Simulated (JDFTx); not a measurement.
## CdS: 7 runs along one coordinate

System: CdS (F-43m, 2 atoms in the cell).
Method: Kohn-Sham DFT of a periodic cell, PBEsol, PseudoDojo-SR-PBEsol-0.4.1-standard, no spin polarisation (JDFTx 1.7.0 (patched build)).

The 7 runs differ only in the geometry, by an even scaling of the cell at fixed fractional positions. The structure derives from an entry of the Crystallography Open Database.

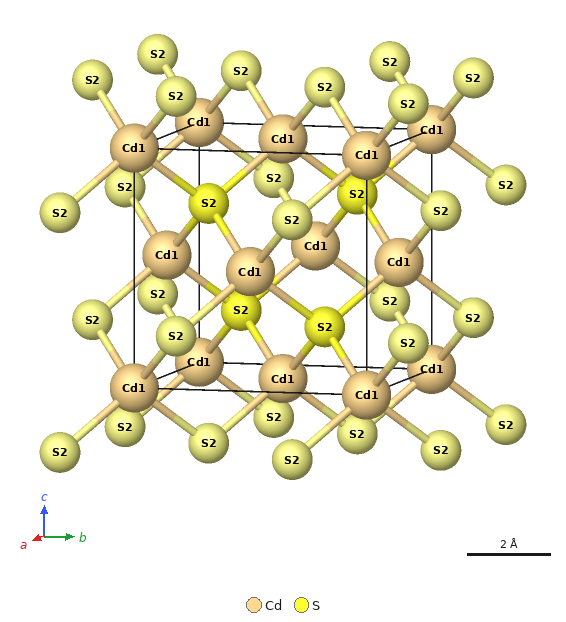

Figure 1. The structure of run 4 (ball-and-stick view of the cell 4 times as large as that of the calculation, set on its symmetry axes, seen slightly off an axis; neighbours outside the cell are drawn fainter; atoms are numbered from 1 in the order of the input). An atom can appear more than once, as a periodic image.

## Input of run 4
```
lattice Face-Centered Cubic 11.0227724849
coords-type Lattice
ion Cd     0.0000000000     0.0000000000     0.0000000000 1
ion S      0.7500000000     0.7500000000     0.7500000000 1

ion-species pseudo/Cd.upf
ion-species pseudo/S.upf
elec-cutoff 51 408
elec-ex-corr gga-PBEsol
kpoint-folding 8 8 8
elec-smearing Fermi 0.0018374661
elec-n-bands 19
electronic-SCF nIterations 100 energyDiffThreshold 1e-09
electronic-minimize nIterations 30 energyDiffThreshold 1e-7
forces-output-coords Cartesian

dump-name run.$VAR
dump End Ecomponents EigStats BandEigs Kpoints Forces Stress
```

Command:
```bash
jdftx -c 1 -i CdS.in -o CdS.out
```

Lattice vectors (Å) and fractional positions of run 4:
```
   0.000000    2.916500    2.916500
   2.916500    0.000000    2.916500
   2.916500    2.916500    0.000000
Cd  0.000000  0.000000  0.000000
S   0.750000  0.750000  0.750000
```

Run 2 has the same physical settings and fractional positions; its lattice vectors (Å) are:
```
   0.000000    2.877083    2.877083
   2.877083    0.000000    2.877083
   2.877083    2.877083    0.000000
```

## Results, with one run withheld

| run | volume per atom (Å³) | free energy per atom, from the lowest run given (meV) | pressure (GPa) | gap on the mesh (eV) |
| --- | --- | --- | --- | --- |
| 1 | 23.319 | 16.76 | 4.03 | 1.13 |
| 2 | 23.815 | ? | ? | ? |
| 3 | 24.312 | 1.24 | 1.00 | 1.04 |
| 4 | 24.808 | 0.00 | −0.27 | 1.00 |
| 5 | 25.304 | 2.51 | −1.41 | 0.96 |
| 6 | 25.800 | 8.36 | −2.43 | 0.92 |
| 7 | 26.296 | 17.20 | −3.34 | 0.88 |

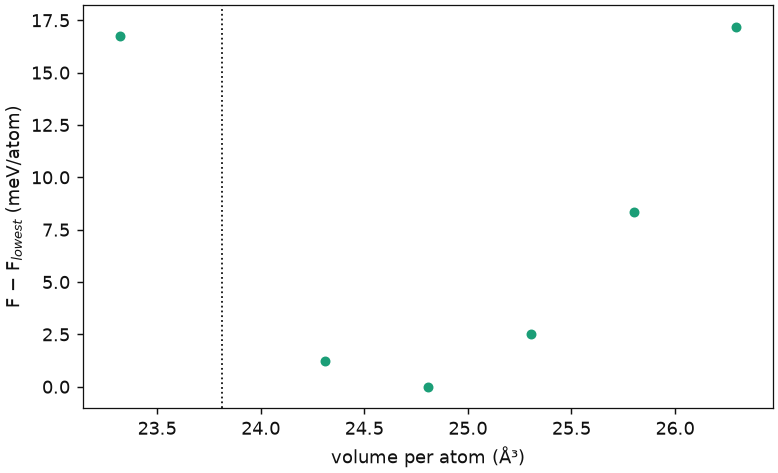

Figure 2. Free energy per atom of the runs given; the dotted line marks run 2.

Estimate the energy of run 2 from the others.

A cubic polynomial in V^(−2/3) (the Birch–Murnaghan form), fitted to the 6 runs given, misses them by under 0.01 meV per atom. With x = V^(−2/3) − 0.11715 Å⁻², it reads F = 0.32085 − 1081.7 x + 7.629e+05 x² + 1.7845e+06 x³ (meV per atom). At run 2 it gives 6.66 meV per atom, and the run itself gives 6.66. The slope of the fit gives a pressure −dF/dV of 2.48 GPa there, and the run prints 2.43 GPa. The fit has its minimum at 24.715 Å³ per atom, where V d²F/dV² gives 61.4 GPa: the bulk modulus at this level, since symmetry fixes the shape and the positions. The gap on the mesh goes, without turning, from 1.13 eV in run 1 to 0.88 eV in run 7; run 2 has 1.09 eV. These are gaps of this functional on this mesh, which can miss the band edges; they aren't the measured gap.

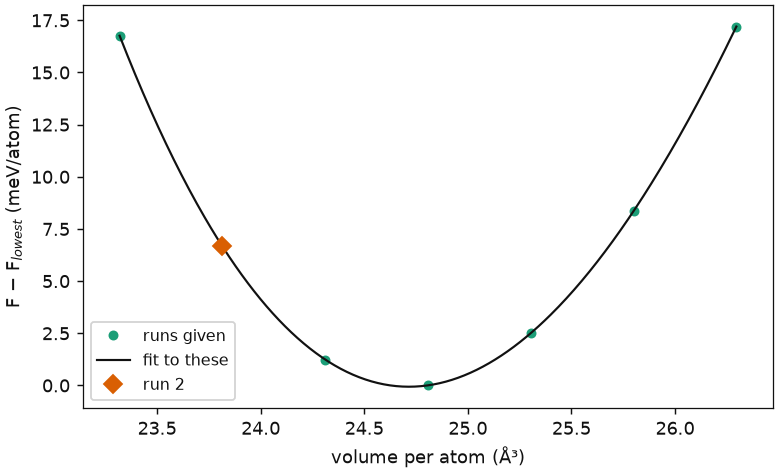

Figure 3. The fit and the withheld run.

## Some lines of the output (run 2)
```
[...]
unit cell volume = 321.428
     Etot =     -178.2571866943428063
        F =     -178.2571867014519000
	HOMO-LUMO gap: +0.039891
	Optical gap  : +0.039891 at state 0 ( [ +0.000000 +0.000000 +0.000000 ] spin 0 )
```

Time and hardware: 7 timed runs behind this (PBEsol equation of state; inputs of 2 atoms) took 1.8 to 2.1 min of wall time each (median 1.9 min), on one thread of Intel Xeon 6975P-C (Granite Rapids). The hosts were shared with other jobs, which can slow a run.
